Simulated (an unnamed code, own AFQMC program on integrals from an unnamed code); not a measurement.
**TaCH₃SF (quartet): quantum Monte Carlo beside coupled cluster as a fragment species, def2-SVP**

Aim: compute TaCH₃SF (quartet) with auxiliary-field quantum Monte Carlo on the same integrals as coupled cluster, and set the energies side by side.

Program: unnamed code, Gaussian basis, and an in-house AFQMC program on its integrals; all values are calculated. Level of theory: def2-SVP, frozen cores. These are calculated values, not measurements.

The runs, in order: PBE (unrestricted); CCSD(T) on UHF; r2SCAN (unrestricted); CCSD(T) on UHF; PBE0 (unrestricted); B3LYP (unrestricted); wB97M-V (unrestricted); B2PLYP (unrestricted); CCSD(T) on UHF; PBE (unrestricted); r2SCAN (unrestricted); PBE0 (unrestricted); B3LYP (unrestricted); wB97M-V (unrestricted); B2PLYP (unrestricted); Phaseless AFQMC, CISD trial on UHF.

2 further runs of the same task are left out: 2 that didn't finish. Runs told in other sessions of the task aren't counted.

## Step 1: What is computed

The geometry is a PBE0/def2-SVP stationary point (not a proven minimum). No spin-orbit coupling is included. Elements past krypton take def2 core potentials.

7 atoms, charge 0, spin multiplicity 4.

Atoms are counted from 1 here; the program's logs count them from 0.

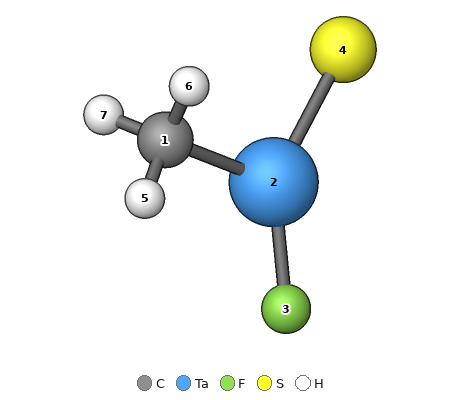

The geometry (carbon grey, tantalum blue, fluorine green, sulfur yellow, hydrogen white); atoms are numbered from 1 in the order of the file.

## Step 2: PBE (unrestricted)

Contents of in.yaml:

```yaml
crystal:
  periodic: [false, false, false]
  atoms:
    - {symbol: C, position_ang: [-1.021022, -0.027295, 0.588502]}
    - {symbol: Ta, position_ang: [0.532328, 0.350681, -0.842729]}
    - {symbol: F, position_ang: [0.441934, -0.741586, -2.363681]}
    - {symbol: S, position_ang: [1.888309, 2.181742, -0.068676]}
    - {symbol: H, position_ang: [-1.483474, -1.006503, 0.359133]}
    - {symbol: H, position_ang: [-0.598090, -0.114633, 1.608786]}
    - {symbol: H, position_ang: [-1.828985, 0.726795, 0.605465]}
basis:
  gaussian: {orbitals: def2-SVP}
magnetization: {spin_polarized: true, initial_magnetization: 3}
hamiltonian: {xc: {name: PBE}}
output: {orbitals: {seedname: orbitals}}
```

Run with:

```sh
dft run in.yaml --threads 1 --pin off --events-out ev --progress --plain --max-ram 8192MiB --backend cpu
```

Standard output:

```text
Functional definition: PBE
  name "PBE"
  cite "Perdew, Burke & Ernzerhof, Phys. Rev. Lett. 77, 3865 (1996) doi:10.1103/PhysRevLett.77.3865"
  parent pbe
  parameter kappa = 0.804
  parameter beta = 0.06672455060314922
  exchange = pbe_x(kappa = kappa, mu = beta*pi^2/3)
  correlation = pbe_c(beta = beta)
989 factors; their error is unknown
mean field evaluation 1: about -16165.9738 eV, gradient 4.5e1 eV
mean field evaluation 2: about -16117.3707 eV, gradient 9.7e1 eV
mean field evaluation 4: about -16173.8758 eV, gradient 1.5e1 eV
mean field evaluation 8: about -16175.4811 eV, gradient 3.9e-1 eV
mean field evaluation 16: about -16175.4197 eV, gradient 3.6e-3 eV
mean field evaluation 32: about -16175.4197 eV, gradient 5.2e-6 eV
mean field evaluation 64: about -16175.2903 eV, gradient 2.0e0 eV
mean field -16175.41966022 eV, -594.4357084200 hartree, gradient 5.2e-6 eV, S^2 3.756063; 10 other end points of the search recorded, 0 dependent functions left out
reference -16175.41971309 eV, -594.4357103629 hartree; 25, 22 occupied and 68, 71 virtual orbitals, 989 factors
Total energy: -16175.41971309 eV, -594.4357103629 hartree
```

It took 17 s on 1 thread of AMD EPYC 7R13 (Zen 3), shared host; peak memory 2.3 GiB.

From the report: ⟨S²⟩ of the determinant 3.756 (pure quartet: 3.75).

## Step 3: CCSD(T) on UHF

in.yaml, as its differences from that of step 2:

```diff
@@ -13,3 +13,2 @@
 magnetization: {spin_polarized: true, initial_magnetization: 3}
-hamiltonian: {xc: {name: PBE}}
-output: {orbitals: {seedname: orbitals}}
+correlation: {method: ccsd_t, electrons: outside_noble_gas, hamiltonian_folder: ham}
```

Run with:

```sh
dft run in.yaml --threads 1 --pin off --events-out ev --progress --plain --max-ram 24576MiB --backend cuda --devices 0, --max-vram 18GiB
```

Standard output (excerpt; [...] marks lines left out):

```text
Functional definition: HF
  name "HF"
  cite "Fock, Z. Phys. 61, 126 (1930) doi:10.1007/BF01340294"
  parent pbe
[...]
905 factors; integrals over basis functions are off by at most 1.0e-3 eV
[...]
mean field -16130.48071310 eV, -592.7842325738 hartree, gradient 2.1e-6 eV, S^2 3.766876; 25 other end points of the search recorded, 0 dependent functions left out
determinant -16130.48071310 eV, -592.7842325738 hartree, with singles and doubles -16145.96269887 eV, -593.3531850569 hartree
determinant -16130.43791428 eV, -592.7826597464 hartree, with singles and doubles -16145.95520919 eV, -593.3529098161 hartree
determinant -16129.81985180 eV, -592.7599463691 hartree, with singles and doubles -16145.20044211 eV, -593.3251726378 hartree
determinant -16129.70710603 eV, -592.7558030386 hartree, with singles and doubles -16145.12185796 eV, -593.3222847233 hartree
[...]
determinant -16127.26932132 eV, -592.6662161029 hartree, with singles and doubles -16143.56152120 eV, -593.2649434050 hartree
determinant -16130.48071310 eV, -592.7842325738 hartree, with singles and doubles -16145.96625474 eV, -593.3533157328 hartree
determinant -16130.43791428 eV, -592.7826597464 hartree, with singles and doubles -16145.96080815 eV, -593.3531155741 hartree
11 core orbitals not correlated: weight in the atoms' cores, before any rotation towards them, 0.925 or more for the frozen orbitals, at most 0.072 for the correlated occupied ones
reference -16130.43791428 eV, -592.7826597462 hartree; 14, 11 occupied and 68, 71 virtual orbitals, 905 factors
second order -14.48875765 eV of doubles, -0.00000000 eV of singles
cycle   1  -15.52286815 eV  change    2.6e-5 eV  update   1.0e-4
[...]
cycle   3  -15.52288728 eV  change   -6.8e-6 eV  update   1.0e-5
perturbative correction -0.45682709 eV, -0.0167880857 hartree
Total energy: -16146.41762865 eV, -593.3699034179 hartree
```

It took 18 s on 1 × NVIDIA H100 80GB HBM3 with 1 thread of AMD EPYC 7R13 (Zen 3), shared host; peak host memory 2.3 GiB.

From the report: ⟨S²⟩ of the determinant 3.767 (pure quartet: 3.75); correlation -15.9797 eV; T1 0.046; largest double amplitude 0.03.

This run also writes the integrals to the folder ham.

## Step 4: r2SCAN (unrestricted)

in.yaml, as its differences from that of step 3:

```diff
@@ -13,2 +13,2 @@
 magnetization: {spin_polarized: true, initial_magnetization: 3}
-correlation: {method: ccsd_t, electrons: outside_noble_gas, hamiltonian_folder: ham}
+hamiltonian: {xc: {name: r2SCAN}}
```

Run with:

```sh
dft run in.yaml --threads 1 --pin off --events-out ev --progress --plain --max-ram 8192MiB --backend cpu
```

Standard output (excerpt; [...] marks lines left out):

```text
Functional definition: r2SCAN
  name "r2SCAN"
  cite "Furness, Kaplan, Ning, Perdew & Sun, J. Phys. Chem. Lett. 11, 8208 (2020) doi:10.1021/acs.jpclett.0c02405"
  cite "Furness, Kaplan, Ning, Perdew & Sun, J. Phys. Chem. Lett. 11, 9248 (2020) doi:10.1021/acs.jpclett.0c03077"
  parent r2scan
[...]
989 factors; their error is unknown
[...]
mean field -16181.70051018 eV, -594.6665253984 hartree, gradient 9.9e-6 eV, S^2 3.759286; 10 other end points of the search recorded, 0 dependent functions left out
reference -16181.70053358 eV, -594.6665262585 hartree; 25, 22 occupied and 68, 71 virtual orbitals, 989 factors
Total energy: -16181.70053358 eV, -594.6665262585 hartree
```

Run time: 38 s. Hardware: 1 thread of AMD EPYC 7R13 (Zen 3), shared host; peak memory 2.3 GiB.

From the report: ⟨S²⟩ of the determinant 3.759 (pure quartet: 3.75).

## Step 5: CCSD(T) on UHF

in.yaml, as its differences from that of step 4:

```diff
@@ -11,4 +11,4 @@
 basis:
-  gaussian: {orbitals: def2-SVP}
+  gaussian: {orbitals: def2-TZVPP}
 magnetization: {spin_polarized: true, initial_magnetization: 3}
-hamiltonian: {xc: {name: r2SCAN}}
+correlation: {method: ccsd_t, electrons: outside_noble_gas}
```

Run with:

```sh
dft run in.yaml --threads 1 --pin off --events-out ev --progress --plain --max-ram 24576MiB --backend cuda --devices 0, --max-vram 18GiB
```

Standard output (excerpt; [...] marks lines left out):

```text
Functional definition: HF
  name "HF"
  cite "Fock, Z. Phys. 61, 126 (1930) doi:10.1007/BF01340294"
  parent pbe
[...]
1223 factors; integrals over basis functions are off by at most 1.2e-3 eV
[...]
mean field -16139.37880799 eV, -593.1112315299 hartree, gradient 3.1e-6 eV, S^2 3.771875; 23 other end points of the search recorded, 0 dependent functions left out
determinant -16139.37880799 eV, -593.1112315299 hartree, with singles and doubles -16159.28765213 eV, -593.8428680572 hartree
determinant -16139.33818932 eV, -593.1097388210 hartree, with singles and doubles -16159.27941788 eV, -593.8425654543 hartree
determinant -16138.72971214 eV, -593.0873776972 hartree, with singles and doubles -16158.58118333 eV, -593.8169058077 hartree
determinant -16138.61382622 eV, -593.0831189683 hartree, with singles and doubles -16158.50317948 eV, -593.8140392190 hartree
[...]
determinant -16136.74635217 eV, -593.0144905626 hartree, with singles and doubles -16156.73651534 eV, -593.7491155093 hartree
determinant -16136.44165187 eV, -593.0032930331 hartree, with singles and doubles -16156.40056180 eV, -593.7367694445 hartree
determinant -16139.37880799 eV, -593.1112315299 hartree, with singles and doubles -16159.18510428 eV, -593.8390994931 hartree
determinant -16139.33818932 eV, -593.1097388210 hartree, with singles and doubles -16159.17854332 eV, -593.8388583825 hartree
11 core orbitals not correlated: weight in the atoms' cores, before any rotation towards them, 0.906 or more for the frozen orbitals, at most 0.091 for the correlated occupied ones
reference -16139.33818932 eV, -593.1097388210 hartree; 14, 11 occupied and 177, 180 virtual orbitals, 1223 factors
second order -18.86911081 eV of doubles, -0.00000000 eV of singles
cycle   1  -19.84035477 eV  change   -7.6e-7 eV  update   7.1e-6
perturbative correction -0.83512503 eV, -0.0306902787 hartree
Total energy: -16160.01366911 eV, -593.8695486892 hartree
```

It took 39 s on 1 × NVIDIA H100 80GB HBM3 with 1 thread of AMD EPYC 7R13 (Zen 3), shared host; peak host memory 2.3 GiB.

From the report: ⟨S²⟩ of the determinant 3.772 (pure quartet: 3.75); correlation -20.6755 eV; T1 0.031; largest double amplitude 0.03.

## Step 6: PBE0 (unrestricted)

in.yaml, as its differences from that of step 5:

```diff
@@ -11,4 +11,5 @@
 basis:
-  gaussian: {orbitals: def2-TZVPP}
+  gaussian: {orbitals: def2-SVP}
 magnetization: {spin_polarized: true, initial_magnetization: 3}
-correlation: {method: ccsd_t, electrons: outside_noble_gas}
+hamiltonian: {xc: {name: PBE0}}
+output: {orbitals: {seedname: orbitals}}
```

Run with:

```sh
dft run in.yaml --threads 1 --pin off --events-out ev --progress --plain --max-ram 8192MiB --backend cpu
```

Standard output (excerpt; [...] marks lines left out):

```text
Functional definition: PBE0
  name "PBE0"
  cite "Adamo & Barone, J. Chem. Phys. 110, 6158 (1999) doi:10.1063/1.478522"
  cite "Perdew, Burke & Ernzerhof, Phys. Rev. Lett. 77, 3865 (1996) doi:10.1103/PhysRevLett.77.3865"
  parent pbe
[...]
905 factors; integrals over basis functions are off by at most 1.0e-3 eV
[...]
mean field -16175.28600362 eV, -594.4307966303 hartree, gradient 8.7e-6 eV, S^2 3.757437; 6 other end points of the search recorded, 0 dependent functions left out
reference -16175.28604317 eV, -594.4307980840 hartree; 25, 22 occupied and 68, 71 virtual orbitals, 905 factors
Total energy: -16175.28604317 eV, -594.4307980840 hartree
```

It took 18 s on 1 thread of AMD EPYC 7R13 (Zen 3), shared host; peak memory 2.3 GiB.

From the report: ⟨S²⟩ of the determinant 3.757 (pure quartet: 3.75).

## Step 7: B3LYP (unrestricted)

in.yaml, as its differences from that of step 6:

```diff
@@ -13,3 +13,2 @@
 magnetization: {spin_polarized: true, initial_magnetization: 3}
-hamiltonian: {xc: {name: PBE0}}
-output: {orbitals: {seedname: orbitals}}
+hamiltonian: {xc: {name: B3LYP}}
```

Launched as before.

Standard output (excerpt; [...] marks lines left out):

```text
Functional definition: B3LYP
  name "B3LYP"
  cite "Stephens, Devlin, Chabalowski & Frisch, J. Phys. Chem. 98, 11623 (1994) doi:10.1021/j100096a001"
  cite "Becke, Phys. Rev. A 38, 3098 (1988) doi:10.1103/PhysRevA.38.3098"
  cite "Lee, Yang & Parr, Phys. Rev. B 37, 785 (1988) doi:10.1103/PhysRevB.37.785"
  cite "Vosko, Wilk & Nusair, Can. J. Phys. 58, 1200 (1980) doi:10.1139/p80-159"
[...]
905 factors; integrals over basis functions are off by at most 1.0e-3 eV
[...]
mean field -16184.38424697 eV, -594.7651509065 hartree, gradient 7.6e-6 eV, S^2 3.754631; 6 other end points of the search recorded, 0 dependent functions left out
reference -16184.38451501 eV, -594.7651607568 hartree; 25, 22 occupied and 68, 71 virtual orbitals, 905 factors
Total energy: -16184.38451501 eV, -594.7651607568 hartree
```

Wall time 16 s (1 thread of AMD EPYC 7R13 (Zen 3), shared host); peak memory 2.3 GiB.

From the report: ⟨S²⟩ of the determinant 3.755 (pure quartet: 3.75).

## Step 8: wB97M-V (unrestricted)

in.yaml, as its differences from that of step 7:

```diff
@@ -13,2 +13,3 @@
 magnetization: {spin_polarized: true, initial_magnetization: 3}
-hamiltonian: {xc: {name: B3LYP}}
+hamiltonian: {xc: {name: wB97M-V}}
+output: {orbitals: {seedname: orbitals}}
```

Same command.

Standard output (excerpt; [...] marks lines left out):

```text
Functional definition: wB97M-V
  name "wB97M-V"
  cite "Mardirossian & Head-Gordon, J. Chem. Phys. 144, 214110 (2016) doi:10.1063/1.4952647"
  cite "Becke, J. Chem. Phys. 107, 8554 (1997) doi:10.1063/1.475007"
  cite "Vydrov & Van Voorhis, J. Chem. Phys. 133, 244103 (2010) doi:10.1063/1.3521275"
  # Of w^i u^j: cxij and so on, Table III.
[...]
  gx(w, u) = 1 - cx + cx01*u + cx10*w
  gss(w, u) = css00 + css04*u^4 + css10*w + css20*w^2 + css43*w^4*u^3
  gos(w, u) = cos00 + cos10*w + (cos20 + cos21*u)*w^2 + (cos60 + cos61*u)*w^6
[...]
      + integral(e_c_pw_mod_opposite_spin*gos(b97_w_opposite, b97_u_opposite)) + vv10(b, c)
905 factors; integrals over basis functions are off by at most 1.0e-3 eV
243 factors; integrals over basis functions are off by at most 4.2e-5 eV
[...]
mean field -16178.80409106 eV, -594.5600839592 hartree, gradient 7.0e-6 eV, S^2 3.754345; 6 other end points of the search recorded, 0 dependent functions left out
reference -16178.80415143 eV, -594.5600861778 hartree; 25, 22 occupied and 68, 71 virtual orbitals, 905 factors
Total energy: -16178.80415143 eV, -594.5600861778 hartree
```

It took 77 s on 1 thread of AMD EPYC 7R13 (Zen 3), shared host; peak memory 2.3 GiB.

From the report: ⟨S²⟩ of the determinant 3.754 (pure quartet: 3.75).

## Step 9: B2PLYP (unrestricted)

in.yaml, as its differences from that of step 8:

```diff
@@ -13,3 +13,3 @@
 magnetization: {spin_polarized: true, initial_magnetization: 3}
-hamiltonian: {xc: {name: wB97M-V}}
-output: {orbitals: {seedname: orbitals}}
+hamiltonian: {xc: {name: B2PLYP}}
+correlation: {electrons: outside_noble_gas}
```

Same command.

Standard output (excerpt; [...] marks lines left out):

```text
Functional definition: B2PLYP
  name "B2PLYP"
  cite "Grimme, J. Chem. Phys. 124, 034108 (2006) doi:10.1063/1.2148954"
  cite "Becke, Phys. Rev. A 38, 3098 (1988) doi:10.1103/PhysRevA.38.3098"
  cite "Lee, Yang & Parr, Phys. Rev. B 37, 785 (1988) doi:10.1103/PhysRevB.37.785"
[...]
905 factors; integrals over basis functions are off by at most 1.0e-3 eV
[...]
mean field -16165.98886702 eV, -594.0891331620 hartree, gradient 1.5e-8 eV, S^2 3.758095; 6 other end points of the search recorded, 0 dependent functions left out
11 core orbitals not correlated: weight in the atoms' cores, before any rotation towards them, 0.961 or more for the frozen orbitals, at most 0.037 for the correlated occupied ones
reference -16165.98903595 eV, -594.0891393702 hartree; 14, 11 occupied and 68, 71 virtual orbitals, 905 factors
second order -18.19262037 eV of doubles, -0.00000000 eV of singles
Total energy: -16170.90104345 eV, -594.2696523163 hartree
```

It took 35 s on 1 thread of AMD EPYC 7R13 (Zen 3), shared host; peak memory 2.3 GiB.

From the report: ⟨S²⟩ of the determinant 3.758 (pure quartet: 3.75).

## Step 10: CCSD(T) on UHF

in.yaml, as its differences from that of step 9:

```diff
@@ -11,5 +11,4 @@
 basis:
-  gaussian: {orbitals: def2-SVP}
+  gaussian: {orbitals: "def2-QZVPP.json"}
 magnetization: {spin_polarized: true, initial_magnetization: 3}
-hamiltonian: {xc: {name: B2PLYP}}
-correlation: {electrons: outside_noble_gas}
+correlation: {method: ccsd_t, electrons: outside_noble_gas}
```

Run with:

```sh
dft run in.yaml --threads 1 --pin off --events-out ev --progress --plain --max-ram 24576MiB --backend cuda --devices 0, --max-vram 18GiB
```

Standard output (excerpt; [...] marks lines left out):

```text
Functional definition: HF
  name "HF"
  cite "Fock, Z. Phys. 61, 126 (1930) doi:10.1007/BF01340294"
  parent pbe
[...]
2140 factors; integrals over basis functions are off by at most 1.1e-3 eV
[...]
mean field -16139.89105229 eV, -593.1300561606 hartree, gradient 4.9e-6 eV, S^2 3.772767; 24 other end points of the search recorded, 0 dependent functions left out
determinant -16139.89105229 eV, -593.1300561606 hartree, with singles and doubles -16161.34662575 eV, -593.9185339422 hartree
determinant -16139.85082465 eV, -593.1285778221 hartree, with singles and doubles -16161.34078830 eV, -593.9183194197 hartree
determinant -16139.24549214 eV, -593.1063322625 hartree, with singles and doubles -16160.65413639 eV, -593.8930854275 hartree
determinant -16139.13239618 eV, -593.1021760628 hartree, with singles and doubles -16160.58147568 eV, -593.8904151956 hartree
[...]
determinant -16137.26944282 eV, -593.0337137896 hartree, with singles and doubles -16158.82508237 eV, -593.8258689320 hartree
determinant -16136.96882555 eV, -593.0226663086 hartree, with singles and doubles -16158.50104641 eV, -593.8139608300 hartree
determinant -16139.89105229 eV, -593.1300561606 hartree, with singles and doubles -16161.02556909 eV, -593.9067353275 hartree
determinant -16139.85082465 eV, -593.1285778221 hartree, with singles and doubles -16161.01858884 eV, -593.9064788079 hartree
11 core orbitals not correlated: weight in the atoms' cores, before any rotation towards them, 0.906 or more for the frozen orbitals, at most 0.092 for the correlated occupied ones
reference -16139.85082465 eV, -593.1285778221 hartree; 14, 11 occupied and 330, 333 virtual orbitals, 2140 factors
second order -20.38710872 eV of doubles, -0.00000000 eV of singles
cycle   1  -21.16776415 eV  change    4.1e-8 eV  update   7.0e-6
perturbative correction -0.95100459 eV, -0.0349487739 hartree
Total energy: -16161.96959338 eV, -593.9414275804 hartree
```

Wall time 2.8 min (1 × NVIDIA H100 80GB HBM3 with 1 thread of AMD EPYC 7R13 (Zen 3), shared host); peak host memory 2.7 GiB.

From the report: ⟨S²⟩ of the determinant 3.773 (pure quartet: 3.75); correlation -22.1188 eV; T1 0.028; largest double amplitude 0.03.

## Step 11: PBE (unrestricted)

in.yaml, as its differences from that of step 10:

```diff
@@ -11,4 +11,5 @@
 basis:
-  gaussian: {orbitals: "def2-QZVPP.json"}
+  gaussian: {orbitals: def2-TZVP}
 magnetization: {spin_polarized: true, initial_magnetization: 3}
-correlation: {method: ccsd_t, electrons: outside_noble_gas}
+hamiltonian: {xc: {name: PBE}}
+output: {orbitals: {seedname: orbitals}}
```

The command is unchanged.

Standard output (excerpt; [...] marks lines left out):

```text
Functional definition: PBE
  name "PBE"
  cite "Perdew, Burke & Ernzerhof, Phys. Rev. Lett. 77, 3865 (1996) doi:10.1103/PhysRevLett.77.3865"
  parent pbe
[...]
1066 factors; their error is unknown
[...]
mean field -16183.98071843 eV, -594.7503215062 hartree, gradient 9.9e-6 eV, S^2 3.757871; 10 other end points of the search recorded, 0 dependent functions left out
reference -16183.98077235 eV, -594.7503234877 hartree; 25, 22 occupied and 132, 135 virtual orbitals, 1066 factors
Total energy: -16183.98077235 eV, -594.7503234877 hartree
```

It took 6.5 s on 1 × NVIDIA H100 80GB HBM3 with 1 thread of AMD EPYC 7R13 (Zen 3), shared host; peak host memory 2.3 GiB.

From the report: ⟨S²⟩ of the determinant 3.758 (pure quartet: 3.75).

## Step 12: r2SCAN (unrestricted)

in.yaml, as its differences from that of step 11:

```diff
@@ -13,3 +13,2 @@
 magnetization: {spin_polarized: true, initial_magnetization: 3}
-hamiltonian: {xc: {name: PBE}}
-output: {orbitals: {seedname: orbitals}}
+hamiltonian: {xc: {name: r2SCAN}}
```

The command is unchanged.

Standard output (excerpt; [...] marks lines left out):

```text
Functional definition: r2SCAN
  name "r2SCAN"
  cite "Furness, Kaplan, Ning, Perdew & Sun, J. Phys. Chem. Lett. 11, 8208 (2020) doi:10.1021/acs.jpclett.0c02405"
  cite "Furness, Kaplan, Ning, Perdew & Sun, J. Phys. Chem. Lett. 11, 9248 (2020) doi:10.1021/acs.jpclett.0c03077"
  parent r2scan
[...]
1066 factors; their error is unknown
[...]
mean field -16190.30104581 eV, -594.9825892532 hartree, gradient 7.7e-6 eV, S^2 3.762721; 10 other end points of the search recorded, 0 dependent functions left out
reference -16190.30106469 eV, -594.9825899472 hartree; 25, 22 occupied and 132, 135 virtual orbitals, 1066 factors
Total energy: -16190.30106469 eV, -594.9825899472 hartree
```

It took 10 s on 1 × NVIDIA H100 80GB HBM3 with 1 thread of AMD EPYC 7R13 (Zen 3), shared host; peak host memory 2.3 GiB.

From the report: ⟨S²⟩ of the determinant 3.763 (pure quartet: 3.75).

(Continued in part 2 of 2.)
